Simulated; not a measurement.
**SrNbO3 (Pm-3m): following an unstable mode**

Which phase does SrNbO3 (Pm-3m) fall into along its unstable mode, and how much energy does it gain?

Program: an electronic-structure code. Level of theory: DFT PBEsol, scalar-relativistic, plane waves, PAW; PAW set soft_1. Results are calculated unless marked as measured.

### 1. The structure

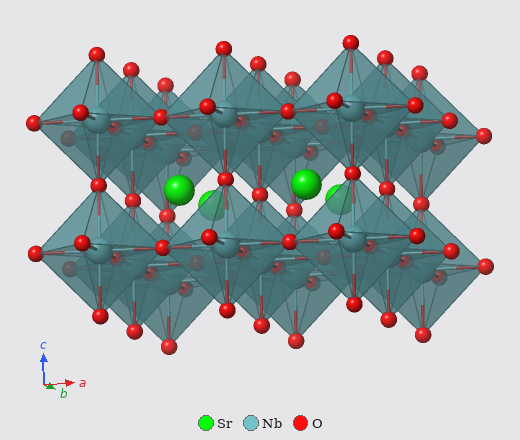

The cell as given, slightly off an axis (strontium green, niobium teal, oxygen red). 2×2×1 cells are drawn. Some periodic images of atoms are drawn too.

### 2. The dispersion

The cell comes from relaxations at this level that are not shown. Stability and thermal properties need the whole zone. Linear response on a 4×4×4 q mesh gives force constants as far as a supercell of that size would.

File input.yaml:

```yaml
crystal:
  lattice:
    - [4.0179897552, 0.0, 0.0]
    - [0.0, 4.0179897552, 0.0]
    - [0.0, 0.0, 4.0179897552]
  atoms:
    - { symbol: Sr, position: [0.5, 0.5, 0.5] }
    - { symbol: Nb, position: [0.0, 0.0, 0.0] }
    - { symbol: O, position: [0.0, 0.5, 0.0] }
    - { symbol: O, position: [0.0, 0.0, 0.5] }
    - { symbol: O, position: [0.5, 0.0, 0.0] }
kpoints:
  mp_grid: { grid: [12, 12, 12] }
hamiltonian:
  xc: pbesol
  pseudopotentials: { kind: paw, paw: { folder: soft_1 }, xc_functional: pbe }
scf:
  occupations: { method: methfessel_paxton, width: 0.2 }
output:
  eigenvalues: true
phonons:
  method: dfpt
  qmesh: [4, 4, 4]
  temperatures: { t_max: 1000, t_step: 50 }
  qpath:
    path:
      - [[0.0, 0.0, 0.0], [0.0, 0.5, 0.0], [0.5, 0.5, 0.0], [0.0, 0.0, 0.0], [0.5, 0.5, 0.5], [0.0, 0.5, 0.0]]
      - [[0.5, 0.5, 0.5], [0.5, 0.5, 0.0]]
    npoints: 10
```

On the command line:

```bash
dft run input.yaml --threads 4 --pin off --max-ram 10240MiB --backend cpu --events-out ev --progress --plain --runs-dir out
```

Numbers of over 12 decimals in the logs are rounded to 6 here.

The log of the run:

```text
Engine: dft, x86_64-unknown-linux-gnu
Pseudopotentials: kind: paw
Pseudopotential: Sr, paw, valence charge 10, recommended cutoff 420 eV (normal), soft_1/Sr.paw
Pseudopotential: Nb, paw, valence charge 13, recommended cutoff 420 eV (normal), soft_1/Nb.paw
Pseudopotential: O, paw, valence charge 6, recommended cutoff 420 eV (normal), soft_1/O.paw
Functional definition: PBEsol
  exchange = pbesol_x
  correlation = pbesol_c
Crystal: 5 atoms, lattice volume = 64.867 Å³
Basis set: ecut = 420 eV, 1309 PW (Γ), exchange–correlation on 54×54×54 points (8 copies of the dense FFT grid, shifted against one another)
Bands: 26, of which v1, the nominal top of the filled ones, is band 21 counted from 1 (20 counted from 0)
Symmetry: 48 space group operations
k-points: 84 of 1728
Non-local potential: Sr, projectors of the file, l = 0: 3, l = 1: 2, l = 2: 2
Non-local potential: Nb, projectors of the file, l = 0: 3, l = 1: 2, l = 2: 2, l = 3: 1
Non-local potential: O, projectors of the file, l = 0: 2, l = 1: 2, l = 2: 1
PAW form: soft (Blöchl's): semilocal exchange-correlation on the pseudo side does not see the compensation charge
PAW frozen core: Sr, regenerated for the run's functional, and the local potential with it (the file was generated under x = pbe(κ = 0.804, μ = 0.219515), c = pbe(β = 0.066725))
PAW frozen core: Nb, regenerated for the run's functional, and the local potential with it (the file was generated under x = pbe(κ = 0.804, μ = 0.219515), c = pbe(β = 0.066725))
PAW frozen core: O, regenerated for the run's functional, and the local potential with it (the file was generated under x = pbe(κ = 0.804, μ = 0.219515), c = pbe(β = 0.066725))
PAW one-centre angular grid: Sr, 110 points (default); XC on 64 Gauss nodes
PAW one-centre angular grid: Nb, 590 points (default); XC on 64 Gauss nodes
PAW one-centre angular grid: O, 110 points (default); XC on 64 Gauss nodes
Initial density: superposition of atomic densities (chi_scale 0.1, normalization cell, long waves kept (reshape's long-wave potential 0.00 eV rms))
Initial wavefunctions: pseudopotential atomic-orbital guess
Functional: x = pbesol(κ = 0.804, μ = 0.123457), c = pbesol(β = 0.046)
SCF iter   1: F=—  HF=-9677.812092 eV  |F-HF|=—  |Δ(HF+E_count)|=         —  Δρ=5.71e-2  dr2=2.37e0  ethr=3.10e-3  ⟨swp⟩=7.2  Hψ=26855  notcnv=0
automatic band count: the SCF goes on with 31 bands, as 26 were too few: the levels above may hold too much charge
preconditioner: auto → Kerker (q_TF=auto, 2.527 Å⁻¹)  [metal: Δε(μ)=0.063 eV  Ē_g=14.857 eV  σ=0.200 eV  W_gap=0.26  n_scr=18 (ndim 8)  ℏωp=25.7 eV  f_vac=0.000  D(μ)=1.43/eV (n_scr^D=6)]
SCF iter   2: F=—  HF=-9677.450751 eV  |F-HF|=—  |Δ(HF+E_count)|=   3.61e-1  S|Δr|=    0.00e0  Δρ=3.25e-2  dr2=8.62e-1  ethr=3.10e-3  ⟨swp⟩=2.1  Hψ=3968  notcnv=0  defer=151
SCF iter   3: F=—  HF=-9677.223089 eV  |F-HF|=—  |Δ(HF+E_count)|=   2.28e-1  S|Δr|=    0.00e0  Δρ=6.21e-3  dr2=3.49e-2  ethr=2.10e-3  ⟨swp⟩=2.4  Hψ=4675  notcnv=0  defer=153
SCF iter   4: F=—  HF=-9677.217608 eV  |F-HF|=—  |Δ(HF+E_count)|=   5.48e-3  S|Δr|=    0.00e0  Δρ=1.99e-3  dr2=2.75e-3  ethr=8.51e-5  ⟨swp⟩=2.4  Hψ=4294  notcnv=0  defer=149
SCF iter   5: F=—  HF=-9677.217710 eV  |F-HF|=—  |Δ(HF+E_count)|=   1.02e-4  S|Δr|=    0.00e0  Δρ=1.70e-3  dr2=1.35e-3  ethr=6.72e-6  ⟨swp⟩=2.6  Hψ=3879  notcnv=0  defer=149
SCF iter   6: F=—  HF=-9677.217428 eV  |F-HF|=—  |Δ(HF+E_count)|=   2.82e-4  S|Δr|=    0.00e0  Δρ=2.61e-4  dr2=3.32e-5  ethr=3.29e-6  ⟨swp⟩=2.0  Hψ=3302  notcnv=0  defer=149
SCF iter   7: F=—  HF=-9677.217446 eV  |F-HF|=—  |Δ(HF+E_count)|=   1.73e-5  S|Δr|=    0.00e0  Δρ=6.94e-5  dr2=3.61e-6  ethr=8.10e-8  ⟨swp⟩=2.4  Hψ=3690  notcnv=0  defer=149
SCF iter   8: F=—  HF=-9677.217447 eV  |F-HF|=—  |Δ(HF+E_count)|=   1.82e-6  S|Δr|=    0.00e0  Δρ=1.32e-5  dr2=1.33e-7  ethr=8.81e-9  ⟨swp⟩=2.3  Hψ=3681  notcnv=0  defer=151
SCF iter   9: F=—  HF=-9677.217447 eV  |F-HF|=—  |Δ(HF+E_count)|=   9.93e-8  S|Δr|=    0.00e0  Δρ=3.41e-6  dr2=1.22e-8  ethr=3.24e-10  ⟨swp⟩=2.3  Hψ=3701  notcnv=0  defer=151
SCF iter  10: F=—  HF=-9677.217447 eV  |F-HF|=—  |Δ(HF+E_count)|=   4.36e-9  S|Δr|=    0.00e0  Δρ=9.62e-7  dr2=6.29e-10  ethr=2.98e-11  ⟨swp⟩=2.5  Hψ=3709  notcnv=0  defer=151
SCF iter  11: F=-9677.217447 eV  HF=-9677.217447 eV  |F-HF|=7.28e-12  |Δ(HF+E_count)|=  2.35e-10  S|Δr|=    0.00e0  Δρ=1.47e-7  dr2=9.70e-12  ethr=1.00e-12  ⟨swp⟩=12.6  Hψ=16268  notcnv=0
SCF 1 converged in 11 iterations: F = -9677.217447 eV  dr2 = 9.70e-12
  greatest PAW one-centre occupation: 0.998 electrons in one spin orbital (limit 2), on the Nb atom at site 1 (counted from 0), in its partial waves of l = 0
phonons: the bands overlap, so this run is a metal and interpolates without the dipole-dipole term. If the crystal is really an insulator or semiconductor, its LO-TO splitting is missing
NSCF: frozen V_eff on 84 k-points
NSCF: frozen V_eff on 343 k-points
DFPT response loops at q = (0, 0, 0) (fractional): preconditioner auto → Kerker (q_TF=auto, 2.527 Å⁻¹) (partly filled bands, converged f_vac=0.001); β = 1.00, the filter's whole step (`scf.mixing.beta` (0.50) is not read by the response loops under this deck's `scf.mixing.preconditioner`; to damp them name `kerker` or `kerker_dos`, under which they read `scf.mixing.beta`, and type it under 1.00, their step now; both keys bind the ground state too); Broyden in place of MSR1
NSCF: frozen V_eff on 1176 k-points
DFPT response loops at q = (0, 0, 0.25) (fractional): mixed as the last ones told, above
NSCF: frozen V_eff on 686 k-points
DFPT response loops at q = (0, 0, -0.5) (fractional): mixed as the last ones told, above
NSCF: frozen V_eff on 2016 k-points
DFPT response loops at q = (0, 0.25, 0.25) (fractional): mixed as the last ones told, above
NSCF: frozen V_eff on 1176 k-points
DFPT response loops at q = (0, 0.25, -0.5) (fractional): mixed as the last ones told, above
NSCF: frozen V_eff on 686 k-points
DFPT response loops at q = (0, -0.5, -0.5) (fractional): mixed as the last ones told, above
NSCF: frozen V_eff on 3456 k-points
DFPT response loops at q = (0.25, 0.25, 0.25) (fractional): mixed as the last ones told, above
NSCF: frozen V_eff on 2016 k-points
DFPT response loops at q = (0.25, 0.25, -0.5) (fractional): mixed as the last ones told, above
NSCF: frozen V_eff on 1176 k-points
DFPT response loops at q = (0.25, -0.5, -0.5) (fractional): mixed as the last ones told, above
NSCF: frozen V_eff on 686 k-points
DFPT response loops at q = (-0.5, -0.5, -0.5) (fractional): mixed as the last ones told, above
SCF converged after 11 iterations
Stability not checked: this state was not tested for a lower state beside it, because cold or Methfessel-Paxton smearing, or corrected tetrahedra, fill the levels in a way that the test cannot read (fill_not_monotonic; see scf.lower_state_search)
Free energy (F): -9677.217447 eV
Harris-Foulkes:  -9677.217447 eV  (|F-HF|=7.28e-12)
Internal energy: -9677.220363 eV  (E = F + TS)
E sigma→0 (E₀):  -9677.218176 eV
Entropy (-TS):   0.002915 eV (0.583 meV/atom)
Fermi energy:    13.704802 eV
Step filling:    the computed levels leave a gap of 0.0290 eV = 0.1 smearing widths at the electron count; against every level under it full and every level over it empty, smearing changes F+E_penalty+E_count by +0.993 meV and its σ→0 estimate by +0.264 meV
--- Per-component energies (eV) ---
  E_band       = -160.102300
  E_kinetic    = 1114.458775
  E_local      = -2393.558143  (includes V_loc(G=0)·N_el)
  E_nonlocal   = 484.896673
  E_hartree    = 777.597853
  E_xc         = -553.106488
  E_vxc        = -631.133739  (∫ρ·V_xc dr)
  E_paw        = -6135.912442  (= ΣΔE_a)
  E_vpaw       = -289.963817  (= ΣTr[D̂ρ^β])
  E_aug_tail   = 0.002275  (compensation charges beyond the density's cutoff)
  E_ewald      = -2972.027787
  E_core_change = 0.428921  (= ΣΔE_core)
  E_smearing   = 0.002915  (= −TS)
  E_closure    = -0.000000  (closes the sum)
  Σ components = -9677.217447   (vs F -9677.217447, Δ=0.00e0)
--- Band table (eV; the first three rows and the last of 84) ---
  k-point 0: bands = [... 17 lower, 9.5727, 9.5727, 9.5727, 12.3868, 12.3868, 12.3868, 15.2652, 15.2652, ... 6 higher]
  k-point 1: bands = [... 17 lower, 9.3154, 9.5383, 9.5383, 12.4051, 12.5895, 12.5895, 15.3649, 15.3810, ... 6 higher]
  k-point 2: bands = [... 17 lower, 8.7495, 9.4766, 9.4766, 12.4563, 13.1034, 13.1034, 15.6423, 15.6955, ... 6 higher]
  k-point 83: bands = [... 17 lower, 9.9677, 9.9677, 9.9677, 16.3855, 16.3855, 16.3855, 16.5752, 16.5752, ... 6 higher]
--- Phonons (Γ-DFPT): 4 representative perturbations + reference (Σ response iterations 12) ---
  ASR residual: 3.270e-4 → 0.000e0 eV/Å²; symmetrization residual: 3.423e-6 eV/Å²
  ASR residual per site (eV/Å²): 2.67e-4 3.27e-4 2.35e-4 2.35e-4 2.35e-4
  Γ frequencies (cm⁻¹): 0.00 0.00 0.00 88.68 88.68 88.68 290.53 290.53 290.53 360.02 360.02 360.02 618.14 618.14 618.14
--- Phonons (arbitrary-q DFPT): 10 irreducible q on the 4×4×4 mesh ---
  q = [0.0000, 0.0000, 0.0000] (star 1, of the zone-centre solve; hermiticity 2.95e-7, symmetrization 6.43e-14): -0.00 0.00 0.00 88.68 88.68 88.68 290.53 290.53 290.53 360.02 360.02 360.02 618.14 618.14 618.14
  q = [0.0000, 0.0000, 0.2500] (star 6, 9 solved perturbations in 4536 linear systems a pass and spin channel, the states on 588 of 1728 k-point pairs; hermiticity 4.17e-7, symmetrization 6.95e-14): 57.51 57.51 96.28 96.28 105.53 178.79 278.56 278.56 302.54 343.53 343.53 414.64 610.83 610.83 650.58
  q = [0.0000, 0.0000, -0.5000] (star 3, 9 solved perturbations in 2646 linear systems a pass and spin channel, the states on 343 of 1728 k-point pairs; hermiticity 1.95e-7, symmetrization 1.51e-10): 70.51 70.51 110.56 110.56 130.57 226.10 273.13 273.13 311.58 337.32 337.32 458.33 603.19 603.19 635.13
  q = [0.0000, 0.2500, 0.2500] (star 12, 9 solved perturbations in 7686 linear systems a pass and spin channel, the states on 1008 of 1728 k-point pairs; hermiticity 2.50e-7, symmetrization 1.72e-14): 66.66 79.09 102.29 116.96 147.82 197.56 235.06 277.80 317.34 333.47 375.08 411.92 603.39 643.37 656.25
  q = [0.0000, 0.2500, -0.5000] (star 12, 15 solved perturbations on 588 of 1728 k-point pairs; hermiticity 2.45e-7, symmetrization 1.53e-10): 69.41 81.43 106.55 133.18 137.39 200.59 248.18 279.43 304.79 358.71 370.75 442.97 595.54 639.36 678.97
  q = [0.0000, -0.5000, -0.5000] (star 3, 9 solved perturbations in 2646 linear systems a pass and spin channel, the states on 343 of 1728 k-point pairs; hermiticity 3.25e-7, symmetrization 1.58e-10): -95.32 69.59 92.08 92.08 159.85 244.17 244.17 286.28 286.28 403.70 403.70 407.05 587.85 640.41 709.85
  q = [0.2500, 0.2500, 0.2500] (star 8, 4 solved perturbations in 4536 linear systems a pass and spin channel, the states on 1728 of 1728 k-point pairs; hermiticity 1.37e-7, symmetrization 1.48e-13): 81.82 81.82 91.96 147.51 147.51 186.94 227.86 290.93 290.93 366.45 366.45 406.79 642.48 642.48 661.57
  q = [0.2500, 0.2500, -0.5000] (star 12, 9 solved perturbations in 7686 linear systems a pass and spin channel, the states on 1008 of 1728 k-point pairs; hermiticity 1.78e-7, symmetrization 1.53e-10): 81.09 84.73 97.80 134.21 135.75 158.93 238.02 291.10 306.10 372.64 375.91 430.41 645.00 652.79 702.85
  q = [0.2500, -0.5000, -0.5000] (star 6, 9 solved perturbations in 4536 linear systems a pass and spin channel, the states on 588 of 1728 k-point pairs; hermiticity 2.48e-7, symmetrization 1.56e-10): -94.50 84.93 94.78 94.78 138.01 138.01 248.81 311.95 311.95 400.86 400.86 402.01 659.27 673.40 739.05
  q = [-0.5000, -0.5000, -0.5000] (star 1, 4 solved perturbations in 931 linear systems a pass and spin channel, the states on 343 of 1728 k-point pairs; hermiticity 9.55e-9, symmetrization 1.72e-10): -92.04 -92.04 -92.04 97.48 97.48 97.48 319.82 319.82 319.82 396.89 396.89 396.89 691.65 691.65 771.79
  sum rule: each row above includes the acoustic sum rule's correction from the zone centre's row sums; it moved no ω² by more than (2.00 cm⁻¹)²
  mesh force constants: q→R imaginary residual 1.03e-18; ASR residual 3.270e-4 → 0.000e0 eV/Å²; symmetrization residual 2.487e-14 eV/Å²
  interpolated dispersion: 62 rows × 15 modes
  density of states and harmonic sums: on the 16×16×16 q-mesh, interpolated from the force constants of a 4×4×4 supercell (no non-analytic term)
  largest difference from the sums on the solved wave vectors: F 1.22e-2 eV, S 1.31e-5 and C_V 5.16e-6 eV/K
  zero-point energy: 0.285386 eV/cell   skipped modes (ω ≤ 0): 54, of them read as no rigid motion or as one in doubt: 51 (2.227e-1 modes/cell left out, lowest -95.32 cm⁻¹)   left out of the sums: 1.49e-2 of the cell's modes: C_V's classical limit lies that fraction below 3 k_B per atom; for a crystal, a wire or a layer, F and S can be off by more, and a phonons.interpolated_qmesh denser along its periods is the remedy for the sampling
```

Elapsed: 15 min, on 4 threads of Intel Xeon 6975P-C (Granite Rapids), shared host; peak memory 5.9 GiB; 57 min of CPU time.

Numbers from this step:

```yaml
volume_per_atom: 12.97 Å³
gap_on_the_k_mesh: 0 eV
sum_rule_residual_before_enforcement: 3.27e-4 eV/Å²
lowest_frequency_on_the_path: -95.32 cm⁻¹
point_group: m-3m
highest_frequency_on_the_path_or_at_a_solved_wavevector: 771.8 cm⁻¹
highest_optical_mode_at_the_zone_centre_no_lo_to_term: 618.1 cm⁻¹
lowest_optical_zone_centre_mode: 88.68 cm⁻¹
lowest_mode_on_the_q_mesh_acoustic_modes_at_gamma_apart: -95.32 cm⁻¹
```

Frequencies (cm⁻¹) solved at each irreducible wavevector; negative means imaginary. Frequencies by wavevector, by row:

```tsv
q in reciprocal lattice units	star	mode 1	mode 2	mode 3	mode 4	mode 13	mode 14	mode 15
0 0 0	1	0	0	0	88.7	618.1	618.1	618.1
0 0 0.25	6	57.5	57.5	96.3	96.3	610.8	610.8	650.6
0 0 -0.5	3	70.5	70.5	110.6	110.6	603.2	603.2	635.1
0 0.25 0.25	12	66.7	79.1	102.3	117	603.4	643.4	656.2
0 0.25 -0.5	12	69.4	81.4	106.5	133.2	595.5	639.4	679
0 -0.5 -0.5	3	-95.3	69.6	92.1	92.1	587.9	640.4	709.9
0.25 0.25 0.25	8	81.8	81.8	92	147.5	642.5	642.5	661.6
0.25 0.25 -0.5	12	81.1	84.7	97.8	134.2	645	652.8	702.9
0.25 -0.5 -0.5	6	-94.5	84.9	94.8	94.8	659.3	673.4	739
-0.5 -0.5 -0.5	1	-92	-92	-92	97.5	691.6	691.6	771.8
```

Interpolated from a 4×4×4 q mesh. The phonon branches at the labelled points (cm⁻¹):

```tsv
point	branch 1	branch 2	branch 3	branch 4	branch 12	branch 13	branch 14	branch 15
Γ	0	0	0	89	360	618	618	618
X	70	70	111	111	458	603	603	635
M	-95	70	92	92	407	588	640	710
Γ	0	0	0	89	360	618	618	618
R	-92	-92	-92	98	397	692	692	772
X	70	70	111	111	458	603	603	635
jump to R	-92	-92	-92	98	397	692	692	772
M	-95	70	92	92	407	588	640	710
```

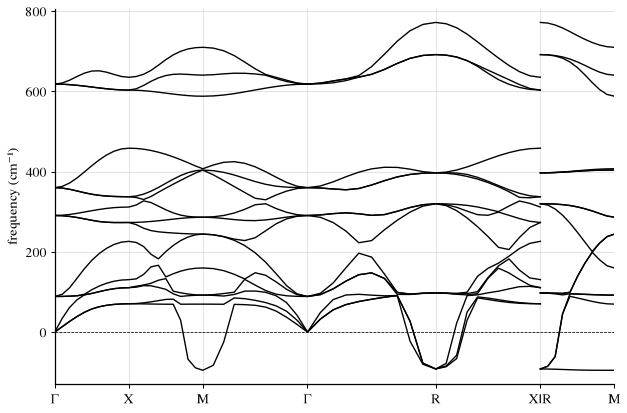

Phonon branches along the path.

Symmetry leaves 10 wavevectors to solve. The lowest mode among them, the acoustic zeros apart, lies at q = (0, -0.5, -0.5) and is imaginary, 95.3i cm⁻¹, so the energy falls along it.

### 3. The mode frozen in, largest atomic shift 0 Å

The mode followed lies at q = (-0.5, -0.5, -0.5) with frequency 92.0i cm⁻¹ and is 3-fold degenerate, one of the unstable modes though not the softest. At small amplitude the distorted cell has space group no. 140 by a symmetry search on the positions. The undistorted cell that holds it gives the zero of energy on the same k mesh.

System of this step: SrNbO3. Symmetry: Pm-3m, No. 221, cubic system. The conventional cell has a = 4.018 Å, b = 4.018 Å, c = 4.018 Å, α = 90.00°, β = 90.00°, γ = 90.00°. Nearest to Sr lie 12 O at 2.84 Å. Nearest to Nb lie 6 O at 2.01 Å. Nearest to O lie 2 Nb at 2.01 Å and 4 Sr at 2.84 Å. Farther neighbours and most contacts between anions are not listed.

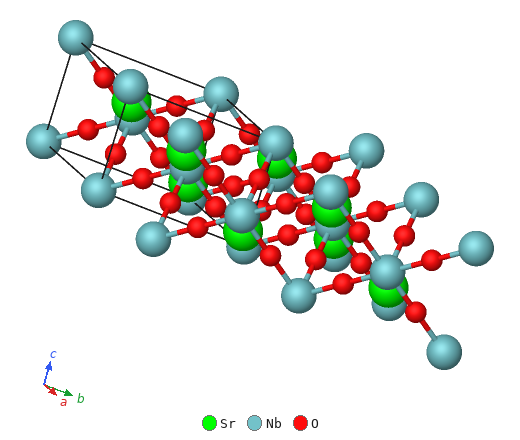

The cell of this step (strontium green, niobium teal, oxygen red). 2×2×1 cells are drawn. Some periodic images of atoms are drawn too.

File input.yaml:

```yaml
crystal:
  lattice:
    - [4.0179897552, 4.0179897552, 0.0]
    - [4.0179897552, 0.0, 4.0179897552]
    - [4.0179897552, 0.0, -4.0179897552]
  atoms:
    - { symbol: Sr, position: [0.5, 0.25, 0.75] }
    - { symbol: Sr, position: [0.5, 0.75, 0.25] }
    - { symbol: Nb, position: [0.0, 0.0, 0.0] }
    - { symbol: Nb, position: [0.0, 0.5, 0.5] }
    - { symbol: O, position: [0.5, 0.75, 0.75] }
    - { symbol: O, position: [0.5, 0.25, 0.25] }
    - { symbol: O, position: [0.0, 0.25, 0.75] }
    - { symbol: O, position: [0.0, 0.75, 0.25] }
    - { symbol: O, position: [0.0, 0.75, 0.75] }
    - { symbol: O, position: [0.0, 0.25, 0.25] }
kpoints:
  mp_grid: { grid: [10, 10, 10] }
hamiltonian:
  xc: pbesol
  pseudopotentials: { kind: paw, paw: { folder: soft_1 }, xc_functional: pbe }
scf:
  occupations: { method: methfessel_paxton, width: 0.2 }
output:
  forces: true
  stress: true
  eigenvalues: true
```

The log of the run:

```text
[...]
Crystal: 10 atoms, lattice volume = 129.735 Å³
Basis set: ecut = 420 eV, 2637 PW (Γ), exchange–correlation on 80×80×80 points (8 copies of the dense FFT grid, shifted against one another)
Bands: 51, of which v1, the nominal top of the filled ones, is band 41 counted from 1 (40 counted from 0)
Symmetry: 96 space group operations
[...]
k-points: 47 of 1000
[...]
k-point 0: bands = [... 37 lower, 9.9691, 9.9691, 9.9691, 12.3860, 12.3860, 12.3860, 15.2658, 15.2658, ... 6 higher]
  k-point 1: bands = [... 37 lower, 9.8993, 9.8993, 9.9384, 12.5156, 12.5484, 12.5484, 15.3857, 15.3857, ... 6 higher]
  k-point 2: bands = [... 37 lower, 9.7144, 9.7144, 9.8493, 12.8625, 12.9430, 12.9430, 15.7297, 15.7297, ... 6 higher]
  k-point 46: bands = [... 37 lower, 9.1017, 9.1190, 9.5679, 13.5754, 14.3130, 15.1074, 15.1200, 15.2327, ... 6 higher]
[key lines of the parts left out:]
SCF converged after 8 iterations
Free energy (F): -19354.427831 eV
Fermi energy:    13.646529 eV
P = ⅓ Tr σ = 0.0218 GPa (0.218 kbar)
```

Wall time 2.6 s (4 threads); peak memory 0.65 GiB; 9.8 s of CPU time.

This step gave:

```yaml
pressure: 0.02185 GPa
energy_from_the_undistorted_cell: 0 meV/atom
```

The run ends at a pressure of 0.02 GPa.

[end of part 1 of 3]

[Logs are printed without paths, hosts, clocks, repeated set-up lines and the standing remarks that a program may print on its own settings, such as how far it seeks lower states.]

[Hosts, paths, dates, database ids (printed as entryN), source tags and the programs' standing remarks are cut or masked in the printed files.]
